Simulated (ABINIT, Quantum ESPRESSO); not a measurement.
# One crystal, two programs: phonons of Ta

Ta, cubic, space group Im3̄m (No. 229); a = 3.281 Å. All runs use PBEsol.

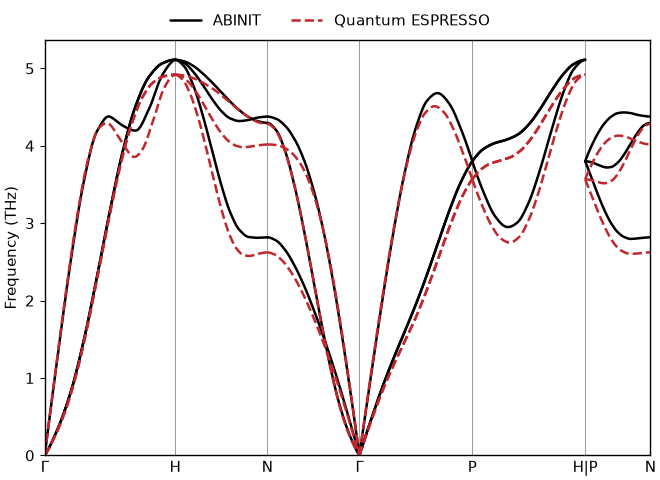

At the labelled points that lie on all the meshes, no frequency differs by more than 0.28 THz, or 5.5 % of the highest one. Besides the program, at least the smearing, the cutoffs and the k-point meshes differ between the runs.

Unless a measurement is named, the values are calculated.

Wall times in the study that this comes from, which may hold more runs than are used here (PBEsol, Ta, 1 atom), on shared hosts:

| program | run | k-mesh | cutoff | q-mesh | hardware | wall time |
| --- | --- | --- | --- | --- | --- | --- |
| Quantum ESPRESSO's ph.x | phonons by linear response | 16×16×16 | 58 Ry | 4×4×4 | 4 MPI ranks of Arm Neoverse V2 | 33 min |
| Quantum ESPRESSO's matdyn.x | phonon dispersion | 16×16×16 | 58 Ry | 4×4×4 | 1 thread of Arm Neoverse V2 | 0.47 s |

Each time is that of one step. Some steps read the files of earlier runs, which need not all be listed here.

[This study's Quantum ESPRESSO runs used version 7.5.]
